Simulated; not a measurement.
# SiC (F-43m): Al_Si, q = +1

Aim: the structure, spin and electronic states of Al_Si in SiC (F-43m) with charge +1. The model is a cell of 54 host atoms with 1 Si taken out and 1 Al put in.

Method: plane-wave PAW DFT, r2SCAN; relaxation and single points of a defect supercell at fixed charge in a uniform background.

**1. Starting point**

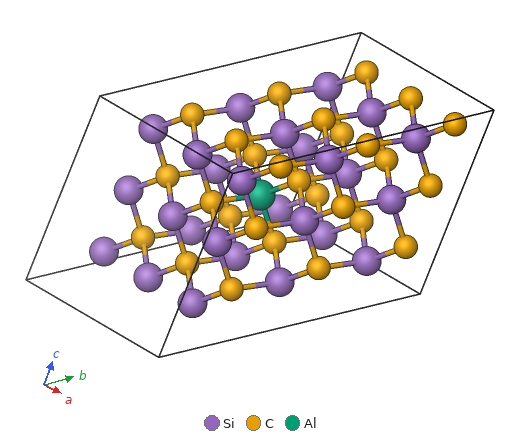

The starting structure, seen slightly off an axis (silicon purple, carbon orange, aluminium teal).

The cell holds 54 atoms: 26 Si, 27 C and 1 Al. Its edges and angles: a = 9.242 Å, b = 9.242 Å, c = 9.242 Å, α = 60.0°, β = 60.0°, γ = 60.0°. It derives from SiC (space group F-43m). Nearest the centre at fractional (0.333, 0.667, 0.667): Al35 at 0.00 Å, C30 at 1.89 Å, C34 at 1.89 Å, C36 at 1.89 Å, C18 at 1.89 Å, Si25 at 3.08 Å, Si23 at 3.08 Å, Si13 at 3.08 Å. The cell carries charge +1.

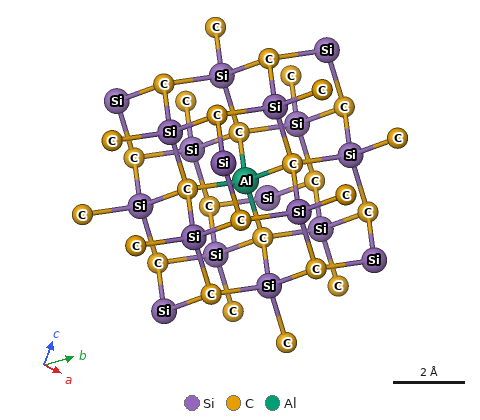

The atoms within 5 Å of the centre.

Screening for the image-charge correction: ε∞ = 7.06, ε0 = 10.43, computed on the host (DFPT, PBEsol, on the r2SCAN cell), and a cell off the functional's own equilibrium shifts the ionic part.

The cell's shortest repeat is 9.2 Å.

The run is spin-polarised, with the moment locked to 2 μB.

**2. Relaxation, r2SCAN**

Random displacements of about 0.05 Å break the site symmetry at the start, so that the relaxation can reach a distorted minimum if there is one. Forces are taken on a 2×2×2 shifted mesh. The cell holds 1 electron fewer than the neutral one, with a uniform background that keeps it neutral on the whole. The moment is locked at 2 μB to get this spin state; other moments, where tried, are runs of their own.

Input file qp1_M2.relax/input.yaml:

```yaml
crystal:
  lattice:
    - [0.0, 6.53488873, 6.53488873]
    - [6.53488873, 0.0, 6.53488873]
    - [6.53488873, 6.53488873, 0.0]
  atoms:
    - { symbol: Si, position: [0.0, 0.0, 0.0] }
    - { symbol: C, position: [0.08333333, 0.08333333, 0.08333333] }
    - { symbol: Si, position: [0.0, 0.0, 0.33333333] }
    - { symbol: C, position: [0.08333333, 0.08333333, 0.41666667] }
    - { symbol: Si, position: [0.0, 0.0, 0.66666667] }
    - { symbol: C, position: [0.08333333, 0.08333333, 0.75] }
    - { symbol: Si, position: [0.0, 0.33333333, 0.0] }
    - { symbol: C, position: [0.08333333, 0.41666667, 0.08333333] }
    - { symbol: Si, position: [0.0, 0.33333333, 0.33333333] }
    - { symbol: C, position: [0.08333333, 0.41666667, 0.41666667] }
    - { symbol: Si, position: [0.0, 0.33333333, 0.66666667] }
    - { symbol: C, position: [0.08333333, 0.41666667, 0.75] }
    - { symbol: Si, position: [0.0, 0.66666667, 0.0] }
    - { symbol: C, position: [0.08333333, 0.75, 0.08333333] }
    - { symbol: Si, position: [0.0, 0.66666667, 0.33333333] }
    - { symbol: C, position: [0.08333333, 0.75, 0.41666667] }
    - { symbol: Si, position: [0.0, 0.66666667, 0.66666667] }
    - { symbol: C, position: [0.08333333, 0.75, 0.75] }
    - { symbol: Si, position: [0.33333333, 0.0, 0.0] }
    - { symbol: C, position: [0.41666667, 0.08333333, 0.08333333] }
    - { symbol: Si, position: [0.33333333, 0.0, 0.33333333] }
    - { symbol: C, position: [0.41666667, 0.08333333, 0.41666667] }
    - { symbol: Si, position: [0.33333333, 0.0, 0.66666667] }
    - { symbol: C, position: [0.41666667, 0.08333333, 0.75] }
    - { symbol: Si, position: [0.33333333, 0.33333333, 0.0] }
    - { symbol: C, position: [0.41666667, 0.41666667, 0.08333333] }
    - { symbol: Si, position: [0.33333333, 0.33333333, 0.33333333] }
    - { symbol: C, position: [0.41666667, 0.41666667, 0.41666667] }
    - { symbol: Si, position: [0.33333333, 0.33333333, 0.66666667] }
    - { symbol: C, position: [0.41666667, 0.41666667, 0.75] }
    - { symbol: Si, position: [0.33333333, 0.66666667, 0.0] }
    - { symbol: C, position: [0.41666667, 0.75, 0.08333333] }
    - { symbol: Si, position: [0.33333333, 0.66666667, 0.33333333] }
    - { symbol: C, position: [0.41666667, 0.75, 0.41666667] }
    - { symbol: Al, position: [0.33333333, 0.66666667, 0.66666667] }
    - { symbol: C, position: [0.41666667, 0.75, 0.75] }
    - { symbol: Si, position: [0.66666667, 0.0, 0.0] }
    - { symbol: C, position: [0.75, 0.08333333, 0.08333333] }
    - { symbol: Si, position: [0.66666667, 0.0, 0.33333333] }
    - { symbol: C, position: [0.75, 0.08333333, 0.41666667] }
    - { symbol: Si, position: [0.66666667, 0.0, 0.66666667] }
    - { symbol: C, position: [0.75, 0.08333333, 0.75] }
    - { symbol: Si, position: [0.66666667, 0.33333333, 0.0] }
    - { symbol: C, position: [0.75, 0.41666667, 0.08333333] }
    - { symbol: Si, position: [0.66666667, 0.33333333, 0.33333333] }
    - { symbol: C, position: [0.75, 0.41666667, 0.41666667] }
    - { symbol: Si, position: [0.66666667, 0.33333333, 0.66666667] }
    - { symbol: C, position: [0.75, 0.41666667, 0.75] }
    - { symbol: Si, position: [0.66666667, 0.66666667, 0.0] }
    - { symbol: C, position: [0.75, 0.75, 0.08333333] }
    - { symbol: Si, position: [0.66666667, 0.66666667, 0.33333333] }
    - { symbol: C, position: [0.75, 0.75, 0.41666667] }
    - { symbol: Si, position: [0.66666667, 0.66666667, 0.66666667] }
    - { symbol: C, position: [0.75, 0.75, 0.75] }
  host:
    repeats: [3, 3, 3]
    atoms:
      - { symbol: Si, position: [0.0, 0.0, 0.0] }
      - { symbol: C, position: [0.25, 0.25, 0.25] }
total_charge: 1
basis:
  ecutwfc: 500
  xc_grid: 2
hamiltonian:
  xc: r2scan
  pseudopotentials: { kind: paw, paw: { folder: soft_1 } }
kpoints:
  mp_grid: { grid: [2, 2, 2], shift: [0.5, 0.5, 0.5] }
magnetization:
  spin_polarized: true
  initial_magnetization: 2
  spin_locking: { lock_magnetization: hard }
scf:
  occupations: { method: fixed }
  max_iter: 100
output:
  forces: true
  charged_corrections:
    epsilon: 7.06
    static_epsilon: 10.43
    defect_position: [0.333333, 0.666667, 0.666667]
relax:
  f_tol: 0.02
  max_steps: 80
  random_displacement: { amplitude: 0.05, seed: 8510 }
checkpoint:
  write: "../qp1_M2.relax.run"
  compress: false
  write_wavefunctions: true
  write_every: 100000
```

On the command line:

```console
dft run input.yaml --threads 4 --pin off --max-ram 7536MiB --backend cpu --events-out ev --progress --plain --runs-dir out
```

Numbers of over 12 decimals in the logs are rounded to 6 here.

The log of the run:

```text
[... repeated set-up lines and file paths are left out, and long positions are rounded to six places ...]
Warning: This run holds its total moment fixed (magnetization.spin_locking.lock_magnetization: hard) and mixes its density by anderson or broyden (scf.mixing.algorithm, typed or taken by auto). [...]
Engine: dft, x86_64-unknown-linux-gnu
Pseudopotentials: kind: paw
Pseudopotential: Si, paw, valence charge 4, recommended cutoff 500 eV (meta_gga), soft_1/Si.paw
Pseudopotential: C, paw, valence charge 4, recommended cutoff 500 eV (meta_gga), soft_1/C.paw
Pseudopotential: Al, paw, valence charge 3, recommended cutoff 500 eV (meta_gga), soft_1/Al.paw
Functional definition: r2SCAN
  parameter k0 = 0.174
  parameter k1 = 0.065
  parameter a1 = 4.9479
  exchange = r2scan_x(k0 = k0, k1 = k1, a1 = a1)
  correlation = r2scan_c
Crystal: 54 atoms, lattice volume = 558.142 Å³
Basis set: ecut = 500 eV, 14163 PW (Γ), exchange–correlation on 144×144×144 points (8 copies of the dense FFT grid, shifted against one another)
Bands: 162, of which v1, the nominal top of the filled ones, is band 107 counted from 1 (106 counted from 0)
Symmetry: 1 space group operations
k-points: 4 of 8 (time reversal used)
Non-local potential: Si, projectors of the file, l = 0: 2, l = 1: 2, l = 2: 1
Non-local potential: C, projectors of the file, l = 0: 2, l = 1: 2, l = 2: 1
Non-local potential: Al, projectors of the file, l = 0: 2, l = 1: 2, l = 2: 1
PAW form: soft (Blöchl's): semilocal exchange-correlation on the pseudo side does not see the compensation charge
PAW frozen core: Si, regenerated for the run's functional (the file was generated under x = pbe(κ = 0.804, μ = 0.219515), c = pbe(β = 0.066725))
PAW frozen core: C, regenerated for the run's functional (the file was generated under x = pbe(κ = 0.804, μ = 0.219515), c = pbe(β = 0.066725))
PAW frozen core: Al, regenerated for the run's functional (the file was generated under x = pbe(κ = 0.804, μ = 0.219515), c = pbe(β = 0.066725))
PAW one-centre angular grid: Si, 302 points (default); XC on 160 Gauss nodes
PAW one-centre angular grid: C, 302 points (default); XC on 219 of its mesh's 2255 points in the sphere
PAW one-centre angular grid: Al, 302 points (default); XC on 160 Gauss nodes
Initial density: superposition of atomic densities (chi_scale 0.1, normalization cell, long waves kept (reshape's long-wave potential 0.09 eV rms))
Starting moments: Σ|m| = 2 μB on 54 of 54 sites
Initial wavefunctions: pseudopotential atomic-orbital guess
Functional: x = r2scan, c = r2scan; τ floored in thin density (d = 2e-4 eV/Å³)
SCF iter   1: F=—  HF=-24010.515160 eV  |F-HF|=—  |Δ(HF+E_count)|=         —  Δρ=7.41e-2 (↑7.41e-2 ↓7.10e-2)  dr2=1.50e2  dr2_τ=3.74e0  dr2_m=2.99e-2  M=2.000 μB ∫|m|=2.000 μB  β_m=1.20  ethr=3.10e-3  ⟨swp⟩=5.0  Hψ=4533  notcnv=0  defer=408
preconditioner: auto → Resta (q_TF=auto, 2.325 Å⁻¹)  ε∞=3.9  [insulator: Δε(μ)=0.068 eV  Ē_g=13.545 eV  n_scr=112 (ndim 8)  ℏωp=23.0 eV  f_vac=0.000  ε∞_Penn≈3.9]
spin=Collinear: Resta preconditioning applied to the charge; magnetization (m = ρ↑ − ρ↓) channel mixes plain (no charge-response kernel on spin).
SCF iter   2: F=—  HF=-23980.961728 eV  |F-HF|=—  |Δ(HF+E_count)|=    2.96e1  Δρ=4.26e-2 (↑4.26e-2 ↓4.18e-2)  dr2=4.88e1  dr2_τ=2.01e-1  dr2_m=7.57e-3  M=2.000 μB ∫|m|=2.217 μB  β_m=1.20  ethr=3.10e-3  ⟨swp⟩=3.0  Hψ=2259  notcnv=0  defer=420  κ⁻¹=1.0e0(r=1)
SCF iter   3: F=—  HF=-23971.726364 eV  |F-HF|=—  |Δ(HF+E_count)|=    9.24e0  Δρ=1.63e-2 (↑1.58e-2 ↓1.63e-2)  dr2=4.21e0  dr2_τ=1.95e-2  dr2_m=1.08e-2  M=2.000 μB ∫|m|=2.382 μB  β_m=1.20  ethr=3.10e-3  ⟨swp⟩=3.0  Hψ=1817  notcnv=0  defer=420  κ⁻¹=6.0e-2(r=2)
SCF iter   4: F=—  HF=-23972.045490 eV  |F-HF|=—  |Δ(HF+E_count)|=   3.19e-1  Δρ=1.08e-2 (↑1.08e-2 ↓1.06e-2)  dr2=1.54e0  dr2_τ=8.62e-3  dr2_m=1.46e-3  M=2.000 μB ∫|m|=2.273 μB  β_m=1.20  ethr=1.97e-3  ⟨swp⟩=2.1  Hψ=1691  notcnv=0  defer=417  κ⁻¹=6.6e-3(r=3)
SCF iter   5: F=—  HF=-23972.313357 eV  |F-HF|=—  |Δ(HF+E_count)|=   2.68e-1  Δρ=4.14e-3 (↑3.37e-3 ↓4.14e-3)  dr2=3.11e-1  dr2_τ=1.58e-3  dr2_m=3.39e-3  M=2.000 μB ∫|m|=2.205 μB  β_m=1.20  ethr=7.21e-4  ⟨swp⟩=3.0  Hψ=1475  notcnv=0  defer=420  κ⁻¹=4.5e-4(r=4)
SCF iter   6: F=—  HF=-23972.312650 eV  |F-HF|=—  |Δ(HF+E_count)|=   7.08e-4  Δρ=2.23e-3 (↑2.23e-3 ↓2.22e-3)  dr2=6.77e-2  dr2_τ=1.08e-3  dr2_m=1.82e-3  M=2.000 μB ∫|m|=2.237 μB  β_m=1.20  ethr=1.45e-4  ⟨swp⟩=2.9  Hψ=1619  notcnv=0  defer=424  κ⁻¹=3.4e-4(r=5)
SCF iter   7: F=—  HF=-23972.328652 eV  |F-HF|=—  |Δ(HF+E_count)|=   1.60e-2  Δρ=6.04e-4 (↑5.80e-4 ↓6.04e-4)  dr2=3.97e-3  dr2_τ=6.18e-5  dr2_m=1.19e-4  M=2.000 μB ∫|m|=2.224 μB  β_m=1.20  ethr=3.16e-5  ⟨swp⟩=3.0  Hψ=1896  notcnv=0  defer=424  κ⁻¹=3.9e-5(r=6)
SCF iter   8: F=—  HF=-23972.329351 eV  |F-HF|=—  |Δ(HF+E_count)|=   6.99e-4  Δρ=3.60e-4 (↑3.55e-4 ↓3.60e-4)  dr2=1.56e-3  dr2_τ=1.04e-5  dr2_m=6.69e-6  M=2.000 μB ∫|m|=2.225 μB  β_m=1.20  ethr=1.85e-6  ⟨swp⟩=2.4  Hψ=1912  notcnv=0  defer=424  κ⁻¹=8.0e-6(r=7)
SCF iter   9: F=—  HF=-23972.329959 eV  |F-HF|=—  |Δ(HF+E_count)|=   6.08e-4  Δρ=1.04e-4 (↑1.00e-4 ↓1.04e-4)  dr2=1.41e-4  dr2_τ=2.21e-6  dr2_m=1.26e-5  M=2.000 μB ∫|m|=2.227 μB  β_m=1.20  ethr=7.31e-7  ⟨swp⟩=2.0  Hψ=1757  notcnv=0  defer=424  κ⁻¹=8.5e-7(r=8)
SCF iter  10: F=—  HF=-23972.330041 eV  |F-HF|=—  |Δ(HF+E_count)|=   8.15e-5  Δρ=3.57e-5 (↑3.53e-5 ↓3.57e-5)  dr2=2.64e-5  dr2_τ=1.95e-7  dr2_m=4.65e-7  M=2.000 μB ∫|m|=2.225 μB  β_m=1.20  ethr=6.58e-8  ⟨swp⟩=2.0  Hψ=1740  notcnv=0  defer=424  κ⁻¹=7.8e-7(r=8)
SCF iter  11: F=—  HF=-23972.330044 eV  |F-HF|=—  |Δ(HF+E_count)|=   3.18e-6  Δρ=1.63e-5 (↑1.49e-5 ↓1.63e-5)  dr2=3.53e-6  dr2_τ=3.89e-8  dr2_m=1.17e-7  M=2.000 μB ∫|m|=2.225 μB  β_m=1.20  ethr=4.67e-9  ⟨swp⟩=4.0  Hψ=3618  notcnv=0  κ⁻¹=1.4e-6(r=8)
SCF iter  12: F=-23972.330041 eV  HF=-23972.330042 eV  |F-HF|=7.86e-7  |Δ(HF+E_count)|=   1.62e-6  Δρ=1.01e-5 (↑1.01e-5 ↓9.75e-6)  dr2=1.41e-6  dr2_τ=9.55e-9  dr2_m=5.19e-9  M=2.000 μB ∫|m|=2.225 μB  ethr=1.65e-9  ⟨swp⟩=3.0  Hψ=2889  notcnv=0
SCF 1 converged in 12 iterations: F = -23972.330041 eV  dr2 = 1.41e-6
  greatest PAW one-centre occupation: 0.675 electrons in one spin orbital (limit 2), on the C atom at site 29 (counted from 0), in its partial waves of l = 0
relax step   1: F+E_penalty+E_count = -23972.33004148 eV  Δ(F+E_penalty+E_count) = +0.000e0 eV  max|allowed force component| = 2.771e0 eV/Å  Δτ_max = 0.0000 Å  (12 SCF iters, dr2 threshold 1.00e-5 eV, accepted)
[... the SCF cycles and remarks between the steps are left out from here to the last step ...]
relax step   2: F+E_penalty+E_count = -23974.04468621 eV  Δ(F+E_penalty+E_count) = -1.715e0 eV  max|allowed force component| = 1.438e0 eV/Å  Δτ_max = 0.0765 Å  (8 SCF iters, dr2 threshold 1.00e-4 eV, accepted)
relax step   3: F+E_penalty+E_count = -23974.59436136 eV  Δ(F+E_penalty+E_count) = -5.497e-1 eV  max|allowed force component| = 8.233e-2 eV/Å  Δτ_max = 0.0698 Å  (8 SCF iters, dr2 threshold 1.00e-4 eV, accepted)
relax step   4: F+E_penalty+E_count = -23974.59582754 eV  Δ(F+E_penalty+E_count) = -1.466e-3 eV  max|allowed force component| = 1.821e-2 eV/Å  Δτ_max = 0.0032 Å  (8 SCF iters, dr2 threshold 4.24e-7 eV, accepted)
iter 1 solved again at ethr=2.51e-11 eV; its pass at ethr=3.10e-3 eV (dr2=5.38e-8 eV) is discarded
SCF iter   1: F=—  HF=-23974.595828 eV  |F-HF|=—  |Δ(HF+E_count)|=         —  Δρ=1.75e-6 (↑1.66e-6 ↓1.75e-6)  dr2=5.40e-8  dr2_τ=3.07e-10  dr2_m=7.69e-10  M=2.000 μB ∫|m|=2.215 μB  β_m=1.20  ethr=2.51e-11  ⟨swp⟩=1.0  Hψ=3056  notcnv=0  defer=384
SCF iter   2: F=-23974.595828 eV  HF=-23974.595828 eV  |F-HF|=7.79e-9  |Δ(HF+E_count)|=   6.11e-9  Δρ=1.21e-6 (↑1.20e-6 ↓1.21e-6)  dr2=2.58e-8  dr2_τ=1.34e-10  dr2_m=5.11e-11  M=2.000 μB ∫|m|=2.215 μB  ethr=2.51e-11  ⟨swp⟩=2.0  Hψ=3007  notcnv=0
SCF 5 converged in 2 iterations: F = -23974.595828 eV  dr2 = 2.58e-8
relax step   5: F+E_penalty+E_count = -23974.59582755 eV  Δ(F+E_penalty+E_count) = -1.013e-8 eV  max|allowed force component| = 1.820e-2 eV/Å  Δτ_max = 0.0000 Å  (2 SCF iters, accepted)
NSCF: frozen V_eff on 4 k-points
the band table was solved once a step of the walk had ended and its energy, with any forces and stress, was formed, with the checks that follow a solve (7601 applications of the Hamiltonian). They found nothing against the state; [...]
iter 1 solved again at ethr=1.20e-11 eV; its pass at ethr=3.10e-3 eV (dr2=2.57e-8 eV) is discarded
SCF iter   1: F=—  HF=-23974.595828 eV  |F-HF|=—  |Δ(HF+E_count)|=         —  Δρ=1.21e-6 (↑1.20e-6 ↓1.21e-6)  dr2=2.58e-8  dr2_τ=1.34e-10  dr2_m=5.06e-11  M=2.000 μB ∫|m|=2.215 μB  β_m=1.20  ethr=1.20e-11  ⟨swp⟩=1.0  Hψ=3624  notcnv=0
SCF iter   2: F=-23974.595828 eV  HF=-23974.595828 eV  |F-HF|=6.50e-9  |Δ(HF+E_count)|=   4.55e-9  Δρ=8.95e-7 (↑8.94e-7 ↓8.95e-7)  dr2=1.37e-8  dr2_τ=6.78e-11  dr2_m=7.43e-12  M=2.000 μB ∫|m|=2.215 μB  ethr=1.20e-11  ⟨swp⟩=2.5  Hψ=2211  notcnv=0
SCF 6 converged in 2 iterations: F = -23974.595828 eV  dr2 = 1.37e-8
NSCF: frozen V_eff on 4 k-points
the band table was solved once a step of the walk had ended and its energy, with any forces and stress, was formed, with the checks that follow a solve (4867 applications of the Hamiltonian). They found nothing against the state; [...]
SCF converged after 2 iterations
Stability not checked: this state was not tested for a lower state beside it, because the mixer in use, unlike msr1, does not test its closes by its own steps (another_mixer; see scf.mixing.algorithm and scf.lower_state_search)
Magnetization: 2.0000 μB (108.0000 up, 106.0000 down)
Absolute magnetization: 2.2212 μB (∫|ρ↑−ρ↓|, with the PAW one-centre terms)
Spin contamination: 0.0051 ħ² per cell (⟨S²⟩ above its minimum at these occupations)
Per-site moments (μB) at R_I (Å): [(0.000128982, 0.777588), (0.021159, 0.777233), (0.000189471, 0.777099), [... 51 left out ...]
Free energy (F): -23974.595828 eV
Harris-Foulkes:  -23974.595828 eV  (|F-HF|=6.50e-9)
Internal energy: -23974.595828 eV  (E = F + TS)
E sigma→0 (E₀):  -23974.595828 eV
Fermi energy:    9.164350 (↑ 9.193730, ↓ 8.917541) eV
--- Per-component energies (eV) ---
  E_band       = 669.577961
  E_kinetic    = 3573.841923
  E_local      = -2579.270037  (includes V_loc(G=0)·N_el)
  E_nonlocal   = 1176.395187
  E_hartree    = 875.517812
  E_xc         = -2709.461971
  E_vxc        = -3144.550837  (∫ρ·V_xc dr)
  E_paw        = -16693.912425  (= ΣΔE_a)
  E_vpaw       = -254.248365  (= ΣTr[D̂ρ^β])
  E_aug_tail   = 0.000380  (compensation charges beyond the density's cutoff)
  E_vtau       = 146.374064  (kinetic-family band-sum trace: ∫τ·v_τ [+ j·A + Jᵃ·Aᵃ] dr)
  E_ewald      = -7614.990433
  E_core_change = -2.716264  (= ΣΔE_core)
  E_smearing   = -0.000000  (= −TS)
  E_closure    = 0.000000  (closes the sum)
  E_deformation_potential = 18.074162  (in the stress; not in F)
  Σ components = -23974.595828   (vs F -23974.595828, Δ=0.00e0)
--- Forces (eV/Å), atoms counted from 1 ---
  atom   1  Si     0.00156170    -0.00532148    -0.00025318
  atom   2  C     -0.00475292     0.00387139     0.00246968
  [... 2 atoms left out ...]
  atom   5  Si     0.00529686     0.00493986     0.00272969
  [... 7 atoms left out ...]
  atom  13  Si     0.00191574     0.00865065     0.00411690
  [... 4 atoms left out ...]
  atom  18  C      0.00826841    -0.00554518     0.00180573
  [... 4 atoms left out ...]
  atom  23  Si     0.00465213     0.00248728     0.00005571
  [... 6 atoms left out ...]
  atom  30  C      0.00270788    -0.01218233     0.00430317
  atom  31  Si    -0.00515484    -0.00206855    -0.00349571
  [... 2 atoms left out ...]
  atom  34  C     -0.00206211    -0.00675219     0.00771004
  atom  35  Al    -0.00621776     0.01449366    -0.00770525
  atom  36  C      0.00699940    -0.00041149     0.00267377
  [... 16 atoms left out ...]
  atom  53  Si    -0.01830745    -0.00375029    -0.00525423
  [... 1 atom left out ...]
  max |Σ_I F_I| component: 6.04e-3 eV/Å
--- Charged-cell corrections in eV (Makov–Payne, q = +1.000 e, ε = 10.430) ---
  F (periodic)     = -23974.595828  (uncorrected; the corrections below are reported, never added to it)
  E_corr1          = +0.242156  (monopole, q²α_M/2εL)
  F Makov-Payne    = -23974.353671  (F + E_corr1; no measured alignment; for a localised charge, not one spread in a band: unchecked)
  no potential alignment in this run, which stands beside a crystal: run the host's input off dft write-host-input, and read the two finished runs by dft place-levels (neither reads a slab, a wire or a sheet, whose cell leaves a vacuum)
--- Band table (eV; the first three rows and the last of 8) ---
  k-point 0 ↑: bands = ["-6.7269", "-5.6445", "-4.9835", "-4.9830", [... 154 left out ...] "17.9936", "17.9942", "18.3024", "18.4852"]
  k-point 1 ↑: bands = ["-6.3622", "-5.9975", "-5.6276", "-5.3153", [... 154 left out ...] "17.9353", "17.9961", "18.0780", "18.2052"]
  [... further k-points left out ...]
--- Relaxed structure (5 steps of the walk, 5 accepted, 0 SCFs on fresh bases) ---
  F+E_penalty+E_count = -23974.59582755 eV   max|allowed force component| = 1.820e-2 eV/Å
  atoms:
    - { symbol: Si, position: [-0.000578, -4.206443516261815e-5, 0.000840] }
    - { symbol: C, position: [0.082535, 0.083339, 0.084160] }
    [... 2 atoms left out ...]
    - { symbol: Si, position: [-0.000520, 0.000540, 0.667066] }
    [... 7 atoms left out ...]
    - { symbol: Si, position: [-0.000543, 0.666263, 0.001363] }
    [... 4 atoms left out ...]
    - { symbol: C, position: [0.070440, 0.754142, 0.754999] }
    [... 4 atoms left out ...]
    - { symbol: Si, position: [0.332284, 0.000838, 0.666932] }
    [... 6 atoms left out ...]
    - { symbol: C, position: [0.420402, 0.404155, 0.755046] }
    - { symbol: Si, position: [0.332275, 0.666116, 0.001719] }
    [... 2 atoms left out ...]
    - { symbol: C, position: [0.420342, 0.754180, 0.405061] }
    - { symbol: Al, position: [0.332653, 0.666620, 0.667260] }
    - { symbol: C, position: [0.420669, 0.754449, 0.755328] }
    [... 16 atoms left out ...]
    - { symbol: Si, position: [0.667020, 0.666156, 0.666995] }
    [... 1 atom left out ...]
```

Wall time 5.6 min (4 threads of Intel Xeon Platinum 8259CL at 2.50GHz (Skylake/Cascade Lake), shared host); peak memory 3.3 GiB.

[end of part 1 of 2]

[Logs are printed without paths, hosts, clocks, repeated set-up lines and the standing remarks that a program may print on its own settings, such as how far it seeks lower states.]

[Hosts, paths, dates, database ids (printed as entryN), source tags and the programs' standing remarks are cut or masked in the printed files.]

[A defect's name tells the site on which it was built; relaxed atoms can leave that site.]

[For some hosts the program warned that the k-mesh of the response run may be too coarse for force constants and the static dielectric constant; such warnings are not shown here.]
